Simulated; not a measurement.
# Angle-resolved view of monolayer H-MoSe2, part 3 of 4

Wanted: the bands by layer, the work function or ionisation potential, and valence spectra of monolayer H-MoSe2.

What experiments report for this system:
- Band energy, valence band apex at K against Fermi level: -2.09 eV (ARPES, He I; about one layer on sapphire(001), Se cap removed; 300 K; relative to the Fermi level, so depends on doping, substrate and possible charging). “Large-area epitaxial growth of MoSe2 via an incandescent molybdenum source”, 2015, arxiv:1509.02694.
- Band energy, valence band maximum at K above valence band top at Gamma: 0.39 eV (scanning tunneling spectroscopy; MBE-grown single layer on graphite; 77 K; critical points located with help of numerical tunneling simulations; monolayer on graphite). “Probing critical point energies of transition metal dichalcogenides: surprising indirect gap of single layer SL-WSe2”, 2014, arxiv:1412.8487.
- Band energy, valence band 2 along Gamma-K, upper flat region, depth below VBM: 1.08 eV (ARPES, 70 eV photons; ~0.8 ML film on bilayer graphene/SiC; ARPES from earlier work by some of the same group; 40 K; Flat region of a slightly dispersive band, not a stated high-symmetry point; ARPES from a different measurement than the STS). Quoted in “Observation of giant bandgap renormalization and excitonic effects in a monolayer transition metal dichalcogenide semiconductor”, 2014, arxiv:1404.2331.

DFT, PBEsol, plane-wave PAW, default files, scalar-relativistic.

So far, gap on the k-mesh (eV): step 2 (relaxing the atoms) 1.50; step 3 (bands by layer) 1.50.

## (4) Field of 0.05 V/Å

A field of 0.05 V/Å is put across the sheet, as a gate would, with the atoms held; the dipole correction keeps the images out.

Input file input.yaml:

```yaml
crystal:
  lattice:
    - [3.2920018926, -3.0e-10, 0.0]
    - [-1.6460009461, 2.8509572685, 0.0]
    - [0.0, 0.0, 18.2255359994]
  atoms:
    - { symbol: Se, position: [0.0, 0.0, 0.5905236135] }
    - { symbol: Mo, position: [0.3333333333, 0.6666666667, 0.4999386044] }
    - { symbol: Se, position: [0.0, 0.0, 0.4093604481] }
kpoints:
  mp_grid: { grid: [12, 12, 1] }
  band_path:
    path:
      - [0.3333333333333, 0.3333333333333, 0.0]
      - [0.0, 0.0, 0.0]
      - [0.5, 0.0, 0.0]
      - [0.3333333333333, 0.3333333333333, 0.0]
    npoints: 16
scf:
  occupations: { method: fermi_dirac, width: 0.02 }
  n_extra_bands: 8
hamiltonian:
  xc: pbesol
  pseudopotentials: { kind: paw }
output:
  forces: true
  write_potential: true
  volumetric_format: []
  fatbands: true
efield:
  axis: 3
  dipole_correction: true
  amplitude: 0.05
```

On the command line:

```console
$ dft run input.yaml --threads 4 --pin off --max-ram 11264MiB --backend cpu --events-out ev --progress --plain --runs-dir out
```

Numbers of over 12 decimals in the logs are rounded to 6 here.

Log:

```text
[...]
Crystal: 3 atoms, lattice volume = 171.053 Å³
Basis set: ecut = 420 eV, 3397 PW (Γ), exchange–correlation on 48×48×250 points (8 copies of the dense FFT grid, shifted against one another)
Bands: 31, of which v1, the nominal top of the filled ones, is band 23 counted from 1 (22 counted from 0)
Symmetry: 6 space group operations
[...]
k-points: 19 of 144 (time reversal used)
[...]
SCF iter   1: F=—  HF=-15749.062734 eV  |F-HF|=—  |Δ(HF+E_count)|=         —  Δρ=4.23e-2  dr2=4.37e0  ethr=3.10e-3  p=0.015 e·Å  D=1.58e-2 V/Å  ΔV_dip=-0.29 eV  dr2_dipole=5.69e-6  V_vac-E_F(+/−)=5.36/4.86 eV  ⟨swp⟩=9.4  Hψ=3014  notcnv=0
efield: sawtooth ramp at fractional position 0.9499 (placed from the atoms, in the widest stretch of the axis that holds none; the zero of the levels goes with the place), width 0.1000; the density the first Hamiltonian is built on has a dipole p = 0.015 e·Å; the dipole correction subtracts the counter field D = 1.58e-2 V/Å, which shifts the + side's vacuum level by -0.29 eV against the − side's; the planar-averaged density in the ramp window peaks in size at 2.1e-5 e/Å³
[...]
SCF iter   2: F=—  HF=-15750.009750 eV  |F-HF|=—  |Δ(HF+E_count)|=   9.47e-1  Δρ=5.75e-2  dr2=1.71e1  ethr=3.10e-3  p=0.013 e·Å  D=1.41e-2 V/Å  ΔV_dip=-0.26 eV  dr2_dipole=7.47e-5  V_vac-E_F(+/−)=7.14/6.61 eV  ⟨swp⟩=3.4  Hψ=1461  notcnv=0  defer=71  recentre
[...]
SCF iter  11: F=-15747.990290 eV  HF=-15747.990290 eV  |F-HF|=7.38e-9  |Δ(HF+E_count)|=   4.20e-8  Δρ=2.87e-6  dr2=1.43e-8  ethr=2.17e-10  p=0.014 e·Å  D=1.52e-2 V/Å  ΔV_dip=-0.28 eV  dr2_dipole=2.59e-10  V_vac-E_F(+/−)=4.88/4.37 eV  ⟨swp⟩=18.3  Hψ=4626  notcnv=0
SCF 1 converged in 11 iterations: F = -15747.990290 eV  dr2 = 1.43e-8
[...]
efield: sawtooth ramp at fractional position 0.9499 (kept from the solve that this one continues, or follows in the run), width 0.1000; the density the first Hamiltonian is built on has a dipole p = 0.014 e·Å; the dipole correction subtracts the counter field D = 1.52e-2 V/Å, which shifts the + side's vacuum level by -0.28 eV against the − side's; the planar-averaged density in the ramp window peaks in size at 2.1e-5 e/Å³
[...]
SCF converged after 11 iterations
Free energy (F): -15747.990290 eV
[...]
Internal energy: -15747.990290 eV  (E = F + TS)
E sigma→0 (E₀):  -15747.990290 eV
Fermi energy:    1.480059 eV
Dipole field:    D = 0.015220 V/Å  (p = 0.014387 e·Å, saw-weighted, corrected)
Work function:   not extracted (applied field tilts the vacuum); planar V_es + V_field profile in the machine report
Levels:          The Fermi level and band energies are counted from a zero that moves with the ramp; work functions are not
[...]
--- Forces (eV/Å), atoms counted from 1 ---
  atom   1  Se    -0.00000000     0.00000000     0.05951733
  atom   2  Mo    -0.00000000     0.00000000    -0.00397309
  atom   3  Se    -0.00000000     0.00000000    -0.05555584
  max |Σ_I F_I| component: 1.16e-5 eV/Å
--- Band table (eV; the first three rows and the last of 19) ---
  k-point 0: bands = [... 19 lower, -1.0944, -0.4433, -0.4433, 0.4865, 3.6714, 3.6714, 3.9511, 3.9511, ... 4 higher]
  k-point 1: bands = [... 19 lower, -1.3693, -0.6024, -0.2632, 0.4557, 3.3902, 3.5145, 3.7997, 3.8230, ... 4 higher]
  k-point 2: bands = [... 19 lower, -1.0942, -0.9801, -0.2573, 0.2877, 2.8804, 3.1171, 3.4440, 4.1628, ... 4 higher]
  k-point 18: bands = [... 19 lower, -2.6941, -2.2327, -1.3656, 0.7298, 2.2303, 3.3768, 3.9223, 5.2569, ... 4 higher]
```

Wall time 9 s (4 threads of Arm Neoverse V1, shared host); peak memory 0.48 GiB.

Numbers from this step:

```yaml
free_energy: -15747.9903 eV
symmetry_operations: 6
gap_on_the_path: 1.500 eV
least_direct_gap_on_the_path: 1.500 eV
valence_top_on_path: 0 eV
dipole_of_the_cell_along_the_normal: 0.014 e*A
```

The electronic bands at the labelled points (eV, zero at the valence-band maximum; v1 is the highest filled band, c1 the lowest empty one):

```csv
point,v4,v3,v2,v1,c1,c2,c3,c4
K,-3.42,-2.96,-2.10,0.00,1.50,2.65,3.19,4.53
Γ,-1.82,-1.17,-1.17,-0.24,2.94,2.94,3.22,3.22
M,-2.82,-1.86,-0.71,-0.65,1.95,2.38,3.62,4.17
K,-3.42,-2.96,-2.10,0.00,1.50,2.65,3.19,4.53
```

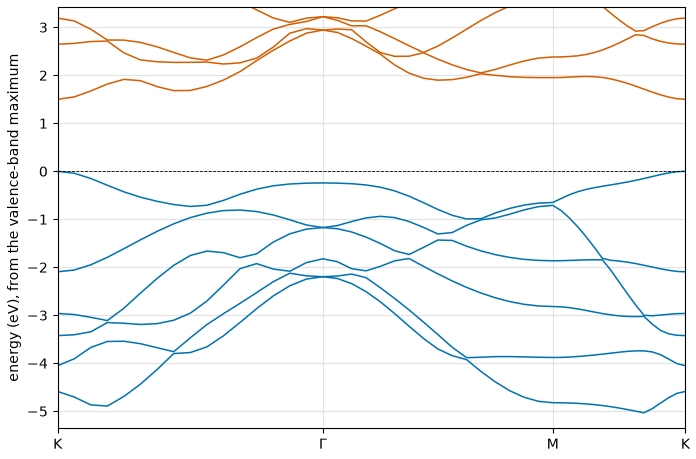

Electronic bands along the path; lines of filled and empty bands in two colours.

The two runs compared:

```csv
quantity,this run,base run,difference
gap on the k-mesh (eV),1.5004,1.5004,4.5e-6
```

The path shows a direct gap of 1.50 eV (valence top at K, conduction bottom at K).

## (5) Field of 0.1 V/Å

A field of 0.1 V/Å is put across the sheet, as a gate would, with the atoms held; the dipole correction keeps the images out.

input.yaml: that of step 4 with these lines changed.

```diff
@@ -32,2 +32,2 @@
   dipole_correction: true
-  amplitude: 0.05
+  amplitude: 0.1
```

Log:

```text
[...]
Crystal: 3 atoms, lattice volume = 171.053 Å³
Basis set: ecut = 420 eV, 3397 PW (Γ), exchange–correlation on 48×48×250 points (8 copies of the dense FFT grid, shifted against one another)
Bands: 31, of which v1, the nominal top of the filled ones, is band 23 counted from 1 (22 counted from 0)
Symmetry: 6 space group operations
[...]
k-points: 19 of 144 (time reversal used)
[...]
SCF iter   1: F=—  HF=-15749.063812 eV  |F-HF|=—  |Δ(HF+E_count)|=         —  Δρ=4.23e-2  dr2=4.37e0  ethr=3.10e-3  p=0.030 e·Å  D=3.16e-2 V/Å  ΔV_dip=-0.58 eV  dr2_dipole=2.95e-5  V_vac-E_F(+/−)=5.59/4.60 eV  ⟨swp⟩=9.7  Hψ=3029  notcnv=0
[...]
SCF iter  11: F=-15747.991368 eV  HF=-15747.991368 eV  |F-HF|=1.67e-9  |Δ(HF+E_count)|=   4.04e-8  Δρ=2.17e-6  dr2=4.87e-9  ethr=2.17e-10  p=0.029 e·Å  D=3.04e-2 V/Å  ΔV_dip=-0.55 eV  dr2_dipole=5.10e-11  V_vac-E_F(+/−)=5.12/4.10 eV  ⟨swp⟩=18.5  Hψ=4578  notcnv=0
SCF 1 converged in 11 iterations: F = -15747.991368 eV  dr2 = 4.87e-9
[...]
SCF converged after 11 iterations
Free energy (F): -15747.991368 eV
[...]
Internal energy: -15747.991368 eV  (E = F + TS)
E sigma→0 (E₀):  -15747.991368 eV
Fermi energy:    1.479739 eV
Dipole field:    D = 0.030406 V/Å  (p = 0.028743 e·Å, saw-weighted, corrected)
Work function:   not extracted (applied field tilts the vacuum); planar V_es + V_field profile in the machine report
[...]
--- Forces (eV/Å), atoms counted from 1 ---
  atom   1  Se    -0.00000000    -0.00000000     0.06252117
  atom   2  Mo    -0.00000000     0.00000000    -0.00965982
  atom   3  Se    -0.00000000    -0.00000000    -0.05286859
  max |Σ_I F_I| component: 7.25e-6 eV/Å
--- Band table (eV; the first three rows and the last of 19) ---
  k-point 0: bands = [... 19 lower, -1.0948, -0.4436, -0.4436, 0.4863, 3.6710, 3.6710, 3.9508, 3.9508, ... 4 higher]
  k-point 1: bands = [... 19 lower, -1.3696, -0.6027, -0.2636, 0.4555, 3.3894, 3.5144, 3.7983, 3.8237, ... 4 higher]
  k-point 2: bands = [... 19 lower, -1.0946, -0.9803, -0.2578, 0.2875, 2.8796, 3.1170, 3.4436, 4.1625, ... 4 higher]
  k-point 18: bands = [... 19 lower, -2.6945, -2.2329, -1.3659, 0.7295, 2.2299, 3.3765, 3.9219, 5.2566, ... 4 higher]
```

Run time: 11 s. Hardware: 4 threads; peak memory 0.48 GiB.

This step gave:

```yaml
free_energy: -15747.9914 eV
dipole_of_the_cell_along_the_normal: 0.029 e*A
```

The electronic bands at the labelled points (eV, zero at the valence-band maximum; v1 is the highest filled band, c1 the lowest empty one):

```csv
point,v4,v3,v2,v1,c1,c2,c3,c4
K,-3.42,-2.96,-2.10,0.00,1.50,2.65,3.19,4.53
Γ,-1.82,-1.17,-1.17,-0.24,2.94,2.94,3.22,3.22
M,-2.82,-1.86,-0.71,-0.65,1.95,2.38,3.62,4.17
K,-3.42,-2.96,-2.10,0.00,1.50,2.65,3.19,4.53
```

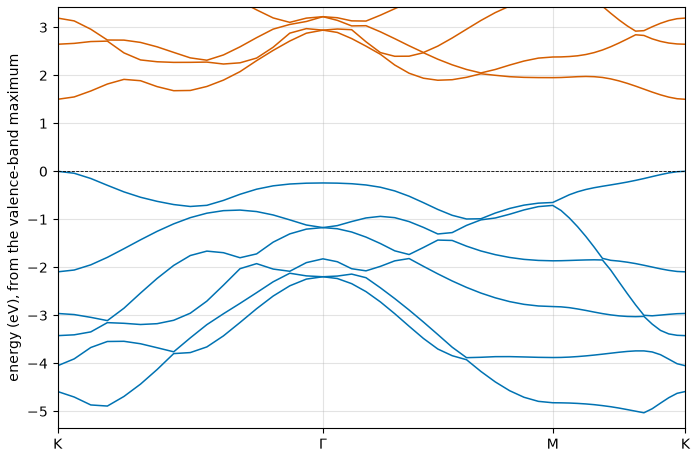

Electronic bands along the path; lines of filled and empty bands in two colours.

Side by side:

```csv
quantity,this run,base run,difference
gap on the k-mesh (eV),1.5004,1.5004,9.0e-6
```

The value for the gap on the k-mesh stays at 1.50 eV, as in step 4 (changed since: field along the normal (V/Å) 0.1).

## (6) Field of 0.2 V/Å

A field of 0.2 V/Å is put across the sheet, as a gate would, with the atoms held; the dipole correction keeps the images out.

input.yaml: that of step 5 with these lines changed.

```diff
@@ -32,2 +32,2 @@
   dipole_correction: true
-  amplitude: 0.1
+  amplitude: 0.2
```

Log:

```text
[...]
Crystal: 3 atoms, lattice volume = 171.053 Å³
Basis set: ecut = 420 eV, 3397 PW (Γ), exchange–correlation on 48×48×250 points (8 copies of the dense FFT grid, shifted against one another)
Bands: 31, of which v1, the nominal top of the filled ones, is band 23 counted from 1 (22 counted from 0)
Symmetry: 6 space group operations
[...]
k-points: 19 of 144 (time reversal used)
[...]
SCF iter   1: F=—  HF=-15749.068142 eV  |F-HF|=—  |Δ(HF+E_count)|=         —  Δρ=4.23e-2  dr2=4.37e0  ethr=3.10e-3  p=0.060 e·Å  D=6.32e-2 V/Å  ΔV_dip=-1.15 eV  dr2_dipole=1.31e-4  V_vac-E_F(+/−)=6.06/4.07 eV  ⟨swp⟩=9.6  Hψ=3022  notcnv=0
[...]
SCF iter  10: F=-15747.995678 eV  HF=-15747.995678 eV  |F-HF|=4.22e-8  |Δ(HF+E_count)|=   6.35e-8  Δρ=3.93e-6  dr2=4.60e-8  ethr=2.17e-10  p=0.057 e·Å  D=6.08e-2 V/Å  ΔV_dip=-1.11 eV  dr2_dipole=1.34e-10  V_vac-E_F(+/−)=5.60/3.56 eV  ⟨swp⟩=19.3  Hψ=5236  notcnv=0
SCF 1 converged in 10 iterations: F = -15747.995678 eV  dr2 = 4.60e-8
[...]
SCF converged after 10 iterations
Free energy (F): -15747.995678 eV
[...]
Internal energy: -15747.995678 eV  (E = F + TS)
E sigma→0 (E₀):  -15747.995678 eV
Fermi energy:    1.478466 eV
Dipole field:    D = 0.060785 V/Å  (p = 0.057460 e·Å, saw-weighted, corrected)
Work function:   not extracted (applied field tilts the vacuum); planar V_es + V_field profile in the machine report
[...]
--- Forces (eV/Å), atoms counted from 1 ---
  atom   1  Se    -0.00000000     0.00000000     0.06900754
  atom   2  Mo    -0.00000000     0.00000000    -0.02110248
  atom   3  Se     0.00000000     0.00000000    -0.04796298
  max |Σ_I F_I| component: 5.79e-5 eV/Å
--- Band table (eV; the first three rows and the last of 19) ---
  k-point 0: bands = [... 19 lower, -1.0966, -0.4449, -0.4449, 0.4853, 3.6693, 3.6693, 3.9499, 3.9499, ... 4 higher]
  k-point 1: bands = [... 19 lower, -1.3710, -0.6039, -0.2653, 0.4546, 3.3864, 3.5139, 3.7935, 3.8260, ... 4 higher]
  k-point 2: bands = [... 19 lower, -1.0961, -0.9814, -0.2597, 0.2868, 2.8764, 3.1167, 3.4422, 4.1614, ... 4 higher]
  k-point 18: bands = [... 19 lower, -2.6960, -2.2341, -1.3669, 0.7282, 2.2287, 3.3751, 3.9206, 5.2553, ... 4 higher]
```

The job ended after 11 s (4 threads; peak memory 0.48 GiB; 40 s of CPU time).

This step gave:

* free energy: -15747.9957 eV
* Fermi energy: 1.478 eV
* dipole of the cell along the normal: 0.057 e*A

The electronic bands at the labelled points (eV, zero at the valence-band maximum; v1 is the highest filled band, c1 the lowest empty one):

```csv
point,v4,v3,v2,v1,c1,c2,c3,c4
K,-3.42,-2.96,-2.10,0.00,1.50,2.65,3.19,4.53
Γ,-1.82,-1.17,-1.17,-0.24,2.94,2.94,3.22,3.22
M,-2.82,-1.86,-0.71,-0.65,1.95,2.38,3.62,4.17
K,-3.42,-2.96,-2.10,0.00,1.50,2.65,3.19,4.53
```

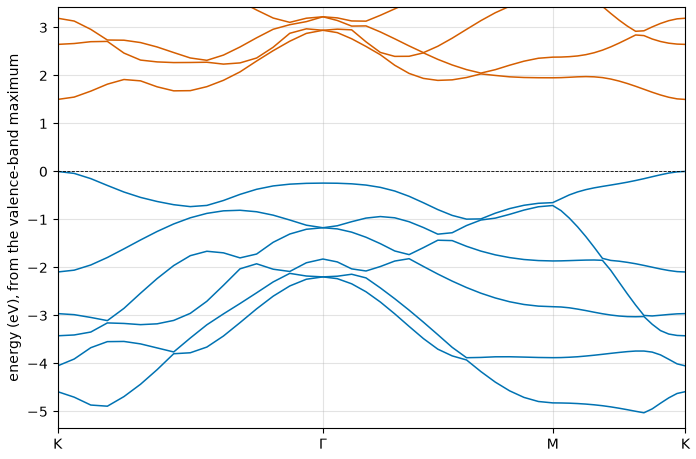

Electronic bands along the path; lines of filled and empty bands in two colours.

Side by side:

```csv
quantity,this run,base run,difference
gap on the k-mesh (eV),1.5004,1.5004,1.8e-5
```

The value for the gap on the k-mesh stays at 1.50 eV, as in step 4 (changed since: field along the normal (V/Å) 0.2).

## (7) Field of 0.3 V/Å

A field of 0.3 V/Å is put across the sheet, as a gate would, with the atoms held; the dipole correction keeps the images out.

input.yaml: that of step 6 with these lines changed.

```diff
@@ -32,2 +32,2 @@
   dipole_correction: true
-  amplitude: 0.2
+  amplitude: 0.3
```

Log:

```text
[...]
Crystal: 3 atoms, lattice volume = 171.053 Å³
Basis set: ecut = 420 eV, 3397 PW (Γ), exchange–correlation on 48×48×250 points (8 copies of the dense FFT grid, shifted against one another)
Bands: 31, of which v1, the nominal top of the filled ones, is band 23 counted from 1 (22 counted from 0)
Symmetry: 6 space group operations
[...]
k-points: 19 of 144 (time reversal used)
[...]
SCF iter   1: F=—  HF=-15749.075306 eV  |F-HF|=—  |Δ(HF+E_count)|=         —  Δρ=4.23e-2  dr2=4.37e0  ethr=3.10e-3  p=0.090 e·Å  D=9.48e-2 V/Å  ΔV_dip=-1.73 eV  dr2_dipole=3.14e-4  V_vac-E_F(+/−)=6.52/3.54 eV  ⟨swp⟩=9.6  Hψ=3042  notcnv=0
[...]
SCF iter  10: F=-15748.002863 eV  HF=-15748.002863 eV  |F-HF|=4.52e-8  |Δ(HF+E_count)|=   8.31e-8  Δρ=4.27e-6  dr2=5.33e-8  ethr=2.17e-10  p=0.086 e·Å  D=9.12e-2 V/Å  ΔV_dip=-1.66 eV  dr2_dipole=9.07e-10  V_vac-E_F(+/−)=6.07/3.02 eV  ⟨swp⟩=19.6  Hψ=5201  notcnv=0
SCF 1 converged in 10 iterations: F = -15748.002863 eV  dr2 = 5.33e-8
[...]
SCF converged after 10 iterations
Free energy (F): -15748.002863 eV
[...]
Internal energy: -15748.002863 eV  (E = F + TS)
E sigma→0 (E₀):  -15748.002863 eV
Fermi energy:    1.476218 eV
Dipole field:    D = 0.091189 V/Å  (p = 0.086201 e·Å, saw-weighted, corrected)
Work function:   not extracted (applied field tilts the vacuum); planar V_es + V_field profile in the machine report
[...]
--- Forces (eV/Å), atoms counted from 1 ---
  atom   1  Se    -0.00000000    -0.00000000     0.07596199
  atom   2  Mo    -0.00000000     0.00000000    -0.03245864
  atom   3  Se    -0.00000000     0.00000000    -0.04349703
  max |Σ_I F_I| component: 6.33e-6 eV/Å
--- Band table (eV; the first three rows and the last of 19) ---
  k-point 0: bands = [... 19 lower, -1.0997, -0.4471, -0.4471, 0.4835, 3.6665, 3.6665, 3.9484, 3.9484, ... 4 higher]
  k-point 1: bands = [... 19 lower, -1.3733, -0.6062, -0.2683, 0.4531, 3.3813, 3.5131, 3.7867, 3.8284, ... 4 higher]
  k-point 2: bands = [... 19 lower, -1.0989, -0.9832, -0.2630, 0.2856, 2.8711, 3.1161, 3.4398, 4.1594, ... 4 higher]
  k-point 18: bands = [... 19 lower, -2.6987, -2.2360, -1.3685, 0.7260, 2.2264, 3.3728, 3.9182, 5.2530, ... 4 higher]
```

The job ended after 10 s (4 threads; peak memory 0.48 GiB).

This step gave:

* free energy: -15748.0029 eV
* Fermi energy: 1.476 eV
* dipole of the cell along the normal: 0.086 e*A

Electronic bands along the path, in eV, zero at the valence-band maximum; v1 is the highest filled band, c1 the lowest empty one:

```csv
point,v4,v3,v2,v1,c1,c2,c3,c4
K,-3.42,-2.96,-2.10,0.00,1.50,2.65,3.19,4.53
Γ,-1.83,-1.17,-1.17,-0.24,2.94,2.94,3.22,3.22
M,-2.82,-1.86,-0.71,-0.65,1.95,2.38,3.62,4.17
K,-3.42,-2.96,-2.10,0.00,1.50,2.65,3.19,4.53
```

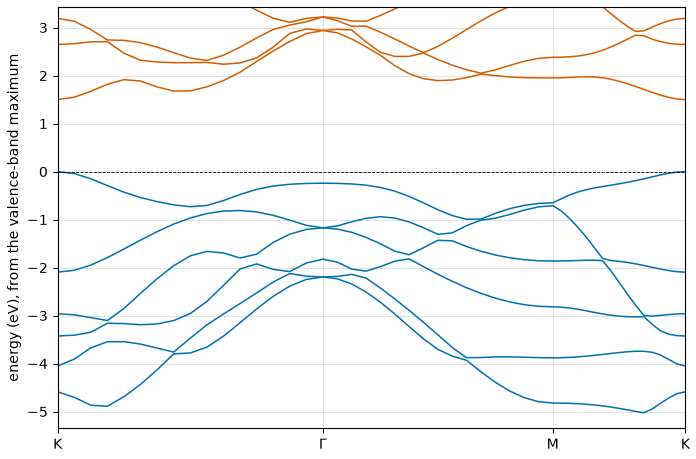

Electronic bands along the path; lines of filled and empty bands in two colours.

Side by side:

```csv
quantity,this run,base run,difference
gap on the k-mesh (eV),1.5004,1.5004,3.0e-5
```

The value for the gap on the k-mesh stays at 1.50 eV, as in step 4 (changed since: field along the normal (V/Å) 0.3).

(Continued in part 4 of 4.)

[Logs are printed without paths, hosts, clocks, repeated set-up lines and the standing remarks that a program may print on its own settings, such as how far it seeks lower states.]

[Hosts, paths, dates, database ids (printed as entryN), source tags and the programs' standing remarks are cut or masked in the printed files.]

[Maps of the electrostatic potential energy from the program leave out the sawtooth potential of an applied field or a dipole correction, so their vacuum need not be flat; work functions include it.]
